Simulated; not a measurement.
# BH (triplet): one geometry, many settings at distance B1–H2 = 1.061 Å

Aim: run BH (triplet) at one geometry under a spread of methods and options, and see what each costs and gives.

Method: the settings change from run to run; program: unnamed code, Gaussian basis.

17 further runs of the same task are left out: 10 that didn't finish, 7 set aside as unsound or not needed.

### Step 1. The system

The geometry derives from a PBE0/def2-TZVP stationary point (not a proven minimum). One bond is set to the value named and the two fragments are kept rigid.

2 atoms, charge 0, spin multiplicity 3.

Atoms are counted from 1 here; the program's logs count them from 0.

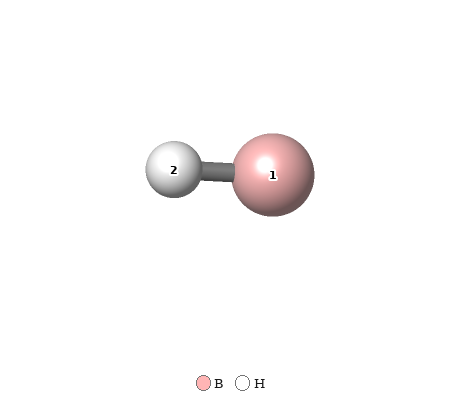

The structure; boron pink, hydrogen white; atoms are numbered from 1 in the order of the file.

### Step 2. CCSD on UHF/def2-SVPD

Contents of in.yaml:

```yaml
crystal:
  periodic: [false, false, false]
  atoms:
    - {symbol: B, position_ang: [0.000000, 0.000000, 0.000000]}
    - {symbol: H, position_ang: [0.000000, 0.000000, 1.061000]}
basis:
  gaussian: {orbitals: def2-SVPD}
magnetization: {spin_polarized: true, initial_magnetization: 2}
correlation: {method: ccsd, electrons: valence, diis_vectors: 4}
output: {forces: true}
```

Started as:

```console
$ dft run in.yaml --threads 1 --pin off --events-out ev --progress --plain --max-ram 2393MiB
```

Standard output (excerpt; [...] marks lines left out):

```text
Functional definition: HF
  name "HF"
  cite "Fock, Z. Phys. 61, 126 (1930) doi:10.1007/BF01340294"
  parent pbe
[...]
280 factors; integrals over basis functions are off by at most 4.4e-4 eV
[...]
mean field -682.45115525 eV, -25.0796173735 hartree, gradient 2.0e-6 eV, S^2 2.002232; 2 other end points of the search recorded, 0 dependent functions left out
1 core orbitals not correlated: weight in the atoms' cores, before any rotation towards them, 1.000 or more for the frozen orbitals, at most 0.000 for the correlated occupied ones
reference -682.45115525 eV, -25.0796173735 hartree; 3, 1 occupied and 24, 26 virtual orbitals, 280 factors
second order -1.11000125 eV of doubles, -0.00000000 eV of singles
cycle   1  -1.36251148 eV  change   -2.5e-1 eV  update   3.7e-2
[...]
cycle  10  -1.47481784 eV  change   -4.8e-7 eV  update   1.2e-6
[...]
Total energy: -683.92597309 eV, -25.1338159294 hartree
Atom 0 at     0.000000     0.000000     0.000000 Å, force    -0.000000    -0.000000    -5.006525 eV/Å
Atom 1 at     0.000000     0.000000     1.061000 Å, force     0.000000     0.000000     5.006525 eV/Å
Dipole moment:    -0.000000     0.000000     0.046098 e Å
```

Run time: 0.72 s. Hardware: 1 thread of Arm Neoverse N1, shared host.

From the report: ⟨S²⟩ of the determinant 2.002 (pure triplet: 2.00); correlation -1.4748 eV; T1 0.015; largest double amplitude 0.05.

### Step 3. CCSD(T) on UHF/cc-pVTZ-DK

Contents of in.yaml:

```yaml
crystal:
  periodic: [false, false, false]
  atoms:
    - {symbol: B, position_ang: [0.000000, 0.000000, 0.000000]}
    - {symbol: H, position_ang: [0.000000, 0.000000, 1.061000]}
basis:
  gaussian: {orbitals: cc-pVTZ-DK}
magnetization: {spin_polarized: true, initial_magnetization: 2}
correlation: {method: ccsd_t, electrons: outside_noble_gas}
output: {forces: true}
```

Same command.

Standard output (excerpt; [...] marks lines left out):

```text
Functional definition: HF
  name "HF"
  cite "Fock, Z. Phys. 61, 126 (1930) doi:10.1007/BF01340294"
  parent pbe
[...]
248 factors; integrals over basis functions are off by at most 1.8e-3 eV
[...]
mean field -683.41763411 eV, -25.1151348165 hartree, gradient 1.2e-6 eV, S^2 2.002441; 2 other end points of the search recorded, 0 dependent functions left out
1 core orbitals not correlated: weight in the atoms' cores, before any rotation towards them, 1.000 or more for the frozen orbitals, at most 0.000 for the correlated occupied ones
reference -683.41763411 eV, -25.1151348165 hartree; 3, 1 occupied and 40, 42 virtual orbitals, 248 factors
second order -1.35721974 eV of doubles, -0.00000000 eV of singles
cycle   1  -1.60340426 eV  change   -2.5e-1 eV  update   3.6e-2
[...]
cycle  10  -1.71457991 eV  change    4.7e-7 eV  update   8.0e-7
perturbative correction -0.03321423 eV, -0.0012206005 hartree
[...]
Total energy: -685.16542825 eV, -25.1793650665 hartree
Relativity: scalar
Atom 0 at     0.000000     0.000000     0.000000 Å, force     0.000000     0.000000    -4.408984 eV/Å
Atom 1 at     0.000000     0.000000     1.061000 Å, force    -0.000000    -0.000000     4.408984 eV/Å
Dipole moment:     0.000000     0.000000     0.054355 e Å
```

Run time: 1.8 s. Hardware: 1 thread of Arm Neoverse N1, shared host.

From the report: ⟨S²⟩ of the determinant 2.002 (pure triplet: 2.00); correlation -1.7478 eV; T1 0.016; largest double amplitude 0.04.

### Step 4. NEVPT4(SD)(2,4)/6-31G*

Contents of in.yaml:

```yaml
crystal:
  periodic: [false, false, false]
  atoms:
    - {symbol: B, position_ang: [0.000000, 0.000000, 0.000000]}
    - {symbol: H, position_ang: [0.000000, 0.000000, 1.061000]}
basis:
  gaussian: {orbitals: "6-31G*"}
magnetization: {spin_polarized: false, initial_magnetization: 2}
correlation: {method: fic_nevpt4_sd, electrons: outside_noble_gas, active_space: {window: {electrons: 2, orbitals: 4}}}
accuracy: high
```

The command is unchanged.

Standard output:

```text
Functional definition: HF
  name "HF"
  cite "Fock, Z. Phys. 61, 126 (1930) doi:10.1007/BF01340294"
  parent pbe
  exchange = exact_x
  correlation = 0
281 factors; integrals over basis functions are off by at most 2.7e-9 eV
mean field evaluation 1: about -681.8219 eV, gradient 8.2e0 eV
mean field evaluation 2: about -681.8221 eV, gradient 8.2e0 eV
mean field evaluation 4: about -682.9251 eV, gradient 7.4e-1 eV
mean field evaluation 8: about -682.9338 eV, gradient 6.3e-4 eV
mean field evaluation 16: about -682.9337 eV, gradient 2.7e-2 eV
mean field -682.93375410 eV, -25.0973525539 hartree, gradient 4.9e-8 eV, S^2 2.000000; 2 other end points of the search recorded, 0 dependent functions left out
reference -682.93375410 eV, -25.0973525539 hartree; 4, 2 occupied and 13, 15 virtual orbitals, 281 factors
state -683.00834342 eV, -25.1000936609 hartree
state -683.00834342 eV, -25.1000936609 hartree; corrected -684.15169992 eV, -25.1421112372 hartree
Total energy: -684.15169992 eV, -25.1421112372 hartree
```

Wall time 0.6 s (1 thread of Arm Neoverse N1, shared host).

From the report: 8 determinants; active occupations 1.00, 1.00, 0.00, 0.00.

### Step 5. MP2 on ROHF/x2c-TZVPPall

Contents of in.yaml:

```yaml
crystal:
  periodic: [false, false, false]
  atoms:
    - {symbol: B, position_ang: [0.000000, 0.000000, 0.000000]}
    - {symbol: H, position_ang: [0.000000, 0.000000, 1.061000]}
basis:
  gaussian: {orbitals: x2c-TZVPPall}
magnetization: {spin_polarized: false, initial_magnetization: 2}
correlation: {method: mp2, electrons: valence}
scf: {lower_state_search: off}
```

Launched as before.

Standard output (excerpt; [...] marks lines left out):

```text
Functional definition: HF
  name "HF"
  cite "Fock, Z. Phys. 61, 126 (1930) doi:10.1007/BF01340294"
  parent pbe
[...]
263 factors; integrals over basis functions are off by at most 1.2e-3 eV
[...]
mean field -683.40093275 eV, -25.1145210528 hartree, gradient 2.1e-6 eV, S^2 2.000000; 0 other end points of the search recorded, 0 dependent functions left out
1 core orbitals not correlated: weight in the atoms' cores, before any rotation towards them, 1.000 or more for the frozen orbitals, at most 0.000 for the correlated occupied ones
reference -683.40093275 eV, -25.1145210528 hartree; 3, 1 occupied and 41, 43 virtual orbitals, 263 factors
second order -1.35894857 eV of doubles, -0.02189534 eV of singles
Total energy: -684.78177666 eV, -25.1652661306 hartree
Relativity: scalar
Checks for a lower state left out: stability, starts, cluster_reference, orbital_swaps, neighbouring_geometries, increment
```

Wall time 0.18 s (1 thread of Arm Neoverse N1, shared host).

### Step 6. CISD/STO-3G

Contents of in.yaml:

```yaml
crystal:
  periodic: [false, false, false]
  atoms:
    - {symbol: B, position_ang: [0.000000, 0.000000, 0.000000]}
    - {symbol: H, position_ang: [0.000000, 0.000000, 1.061000]}
basis:
  gaussian: {orbitals: STO-3G}
magnetization: {spin_polarized: false, initial_magnetization: 2}
correlation: {active_space: {ras: {orbitals: [1, 2, 2], electrons: 4, max_holes: 2, max_particles: 2}, fixed_orbitals: true}}
```

Launched as before.

Standard output:

```text
Functional definition: HF
  name "HF"
  cite "Fock, Z. Phys. 61, 126 (1930) doi:10.1007/BF01340294"
  parent pbe
  exchange = exact_x
  correlation = 0
72 factors; integrals over basis functions are off by at most 9.0e-7 eV
mean field evaluation 1: about -672.2740 eV, gradient 6.7e0 eV
mean field evaluation 2: about -672.2765 eV, gradient 6.7e0 eV
mean field evaluation 4: about -673.3324 eV, gradient 2.4e-1 eV
mean field evaluation 8: about -673.3330 eV, gradient 1.1e-7 eV
mean field -673.33302489 eV, -24.7445322633 hartree, gradient 1.7e-6 eV, S^2 2.000000; 2 other end points of the search recorded, 0 dependent functions left out
reference -673.33302489 eV, -24.7445322633 hartree; 4, 2 occupied and 2, 4 virtual orbitals, 72 factors
state -673.82020754 eV, -24.7624358953 hartree
Total energy: -673.82020754 eV, -24.7624358953 hartree
```

Wall time 0.06 s (1 thread of Arm Neoverse N1, shared host).

From the report: 22 determinants.

### Step 7. CCSD/def2-SVPD

Contents of in.yaml:

```yaml
crystal:
  periodic: [false, false, false]
  atoms:
    - {symbol: B, position_ang: [0.000000, 0.000000, 0.000000]}
    - {symbol: H, position_ang: [0.000000, 0.000000, 1.061000]}
basis:
  gaussian: {orbitals: def2-SVPD}
magnetization: {spin_polarized: false, initial_magnetization: 2}
hamiltonian: {xc: {name: r2SCAN}, pseudopotentials: {relativity: scalar}}
correlation: {method: ccsd, electrons: outside_noble_gas}
scf: {lower_state_search: off}
```

The command is unchanged.

Standard output (excerpt; [...] marks lines left out):

```text
Functional definition: r2SCAN
  name "r2SCAN"
  cite "Furness, Kaplan, Ning, Perdew & Sun, J. Phys. Chem. Lett. 11, 8208 (2020) doi:10.1021/acs.jpclett.0c02405"
  cite "Furness, Kaplan, Ning, Perdew & Sun, J. Phys. Chem. Lett. 11, 9248 (2020) doi:10.1021/acs.jpclett.0c03077"
  parent r2scan
[...]
280 factors; integrals over basis functions are off by at most 4.4e-4 eV
[...]
mean field -685.90182772 eV, -25.2064272479 hartree, gradient 3.0e-6 eV, S^2 2.000000; 0 other end points of the search recorded, 0 dependent functions left out
1 core orbitals not correlated: weight in the atoms' cores, before any rotation towards them, 1.000 or more for the frozen orbitals, at most 0.000 for the correlated occupied ones
reference -682.54062300 eV, -25.0829052528 hartree; 3, 1 occupied and 24, 26 virtual orbitals, 280 factors
second order -1.15000502 eV of doubles, -0.04800984 eV of singles
cycle   1  -1.45302412 eV  change   -2.5e-1 eV  update   3.4e-2
[...]
cycle   9  -1.54783509 eV  change   -4.5e-6 eV  update   2.5e-6
Total energy: -684.08845810 eV, -25.1397871433 hartree
Relativity: scalar
Checks for a lower state left out: stability, starts, cluster_reference, orbital_swaps, neighbouring_geometries, increment
```

It took 1.3 s on 1 thread of Arm Neoverse N1, shared host.

From the report: correlation -1.5478 eV; T1 0.013; largest double amplitude 0.05. The orbitals are Kohn-Sham ones, so correlation energy and T1 don't compare with those on Hartree-Fock orbitals.

### Step 8. CCSDT(Q) on ROHF/cc-pVTZ

Contents of in.yaml:

```yaml
crystal:
  periodic: [false, false, false]
  atoms:
    - {symbol: B, position_ang: [0.000000, 0.000000, 0.000000]}
    - {symbol: H, position_ang: [0.000000, 0.000000, 1.061000]}
basis:
  gaussian: {orbitals: cc-pVTZ, point_charges: [{charge: -1.00, position_ang: [3.987, 0.976, -0.621]}]}
magnetization: {spin_polarized: false, initial_magnetization: 2}
correlation: {method: ccsdt_q, electrons: outside_noble_gas}
```

The command is unchanged.

Standard output (excerpt; [...] marks lines left out):

```text
Functional definition: HF
  name "HF"
  cite "Fock, Z. Phys. 61, 126 (1930) doi:10.1007/BF01340294"
  parent pbe
[...]
482 factors; integrals over basis functions are off by at most 1.8e-7 eV
[...]
mean field -683.36009057 eV, -25.1130201302 hartree, gradient 2.5e-6 eV, S^2 2.000000; 5 other end points of the search recorded, 0 dependent functions left out
[...]
determinant -683.36009057 eV, -25.1130201302 hartree, with singles and doubles -685.12472655 eV, -25.1778693064 hartree
determinant -683.15204129 eV, -25.1053744602 hartree, with singles and doubles -684.92273630 eV, -25.1704463018 hartree
determinant -683.36009057 eV, -25.1130201302 hartree, with singles and doubles -685.09823283 eV, -25.1768956802 hartree
determinant -683.15204129 eV, -25.1053744602 hartree, with singles and doubles -684.89623556 eV, -25.1694724176 hartree
[...]
1 core orbitals not correlated: weight in the atoms' cores, before any rotation towards them, 1.000 or more for the frozen orbitals, at most 0.000 for the correlated occupied ones
reference -683.36009057 eV, -25.1130201302 hartree; 3, 1 occupied and 40, 42 virtual orbitals, 482 factors
second order -1.36093115 eV of doubles, -0.02156798 eV of singles
cycle   1  -1.62985121 eV  change   -2.5e-1 eV  update   3.8e-2
[...]
cycle  15  -1.78045176 eV  change   -8.6e-8 eV  update   9.5e-8
perturbative correction -0.00029714 eV, -0.0000109196 hartree
Total energy: -685.14083947 eV, -25.1784614452 hartree
```

Wall time 13 s (1 thread of Arm Neoverse N1, shared host).

From the report: correlation -1.7807 eV; T1 0.019; largest double amplitude 0.04.

### Step 9. BCCD(T) on ROHF/def2-SVPD

Contents of in.yaml:

```yaml
crystal:
  periodic: [false, false, false]
  atoms:
    - {symbol: B, position_ang: [0.000000, 0.000000, 0.000000]}
    - {symbol: H, position_ang: [0.000000, 0.000000, 1.061000]}
basis:
  gaussian: {orbitals: def2-SVPD}
magnetization: {spin_polarized: false, initial_magnetization: 2}
correlation: {method: bccd_t, electrons: all}
```

Launched as before.

Standard output (excerpt; [...] marks lines left out):

```text
Functional definition: HF
  name "HF"
  cite "Fock, Z. Phys. 61, 126 (1930) doi:10.1007/BF01340294"
  parent pbe
[...]
280 factors; integrals over basis functions are off by at most 4.4e-4 eV
[...]
mean field -682.42220207 eV, -25.0785533635 hartree, gradient 2.5e-6 eV, S^2 2.000000; 2 other end points of the search recorded, 0 dependent functions left out
reference -682.42220207 eV, -25.0785533635 hartree; 4, 2 occupied and 24, 26 virtual orbitals, 280 factors
second order -1.16250783 eV of doubles, -0.02091161 eV of singles
cycle   1  -1.44321246 eV  change   -2.6e-1 eV  update   3.7e-2
[...]
cycle   9  -1.54927800 eV  change   -4.5e-6 eV  update   3.7e-6
perturbative correction -0.02318355 eV, -0.0008519797 hartree
Total energy: -683.99466361 eV, -25.1363402595 hartree
```

It took 0.88 s on 1 thread of Arm Neoverse N1, shared host.

From the report: correlation -1.5725 eV; largest double amplitude 0.05.

### Step 10. MRCISD+Q(relaxed)(4,3)/6-31G

Contents of in.yaml:

```yaml
crystal:
  periodic: [false, false, false]
  atoms:
    - {symbol: B, position_ang: [0.000000, 0.000000, 0.000000]}
    - {symbol: H, position_ang: [0.000000, 0.000000, 1.061000]}
basis:
  gaussian: {orbitals: 6-31G}
magnetization: {spin_polarized: false, initial_magnetization: 2}
correlation: {method: fic_mrcisd_q_relaxed, electrons: outside_noble_gas, active_space: {window: {electrons: 4, orbitals: 3}}}
accuracy: high
```

Launched as before.

Standard output (excerpt; [...] marks lines left out):

```text
Functional definition: HF
  name "HF"
  cite "Fock, Z. Phys. 61, 126 (1930) doi:10.1007/BF01340294"
  parent pbe
[...]
240 factors; integrals over basis functions are off by at most 1.9e-9 eV
[...]
mean field -682.79657109 eV, -25.0923111713 hartree, gradient 1.4e-8 eV, S^2 2.000000; 2 other end points of the search recorded, 0 dependent functions left out
reference -682.79657109 eV, -25.0923111713 hartree; 4, 2 occupied and 7, 9 virtual orbitals, 240 factors
state -682.79657109 eV, -25.0923111713 hartree
contracted CI cycle   1: correlation 0.00000000 eV, 0.0000000000 hartree, residual 6.27e0 eV
contracted CI cycle   2: correlation -0.78531221 eV, -0.0288596913 hartree, residual 8.73e-1 eV
contracted CI cycle   3: correlation -0.80865856 eV, -0.0297176539 hartree, residual 3.71e-1 eV
contracted CI cycle   4: correlation -0.81355069 eV, -0.0298974363 hartree, residual 1.45e-1 eV
contracted CI cycle   5: correlation -0.81412200 eV, -0.0299184316 hartree, residual 3.20e-2 eV
contracted CI cycle   6: correlation -0.81414971 eV, -0.0299194498 hartree, residual 6.61e-3 eV
contracted CI cycle   7: correlation -0.81415073 eV, -0.0299194874 hartree, residual 1.23e-3 eV
contracted CI cycle   8: correlation -0.81415077 eV, -0.0299194888 hartree, residual 2.31e-4 eV
contracted CI cycle   9: correlation -0.81415077 eV, -0.0299194889 hartree, residual 3.83e-5 eV
contracted CI cycle  10: correlation -0.81415077 eV, -0.0299194889 hartree, residual 7.02e-6 eV
contracted CI cycle  11: correlation -0.81415077 eV, -0.0299194889 hartree, residual 1.16e-6 eV
state -682.79657109 eV, -25.0923111713 hartree; corrected -683.62811722 eV, -25.1228699282 hartree
Total energy: -683.62811722 eV, -25.1228699282 hartree
```

It took 0.4 s on 1 thread of Arm Neoverse N1, shared host.

From the report: 4 determinants; active occupations 2.00, 1.00, 1.00.

### Step 11. The runs in one table

```tsv
level	correlated	functions	energy (eV)	time
CCSD on UHF/def2-SVPD	valence	28	-683.9260	0.72 s
CCSD(T) on UHF/cc-pVTZ-DK	outside noble gas	44	-685.1654	1.8 s
NEVPT4(SD)(2,4)/6-31G*	outside noble gas	17	-684.1517	0.6 s
MP2 on ROHF/x2c-TZVPPall	valence	45	-684.7818	0.18 s
CISD/STO-3G	outside noble gas	6	-673.8202	0.06 s
CCSD/def2-SVPD (on r2SCAN orbitals, relativity set)	outside noble gas	28	-684.0885	1.3 s
CCSDT(Q) on ROHF/cc-pVTZ (beside a point charge)	outside noble gas	44	-685.1408	13 s
BCCD(T) on ROHF/def2-SVPD	all	28	-683.9947	0.88 s
MRCISD+Q(relaxed)(4,3)/6-31G	outside noble gas	11	-683.6281	0.4 s
```

### Step 12. Summary of results

| quantity | value |
| --- | --- |
| runs | 9 |
| quickest | CISD/STO-3G, 0.06 s |
| slowest | CCSDT(Q) on ROHF/cc-pVTZ (beside a point charge), 13 s |

Total energies in different bases, with other cores or another treatment of relativity can't be set against each other. CCSDT(Q) on ROHF/cc-pVTZ (beside a point charge) took 209 times as long as CISD/STO-3G; the jobs differ in more than the method.
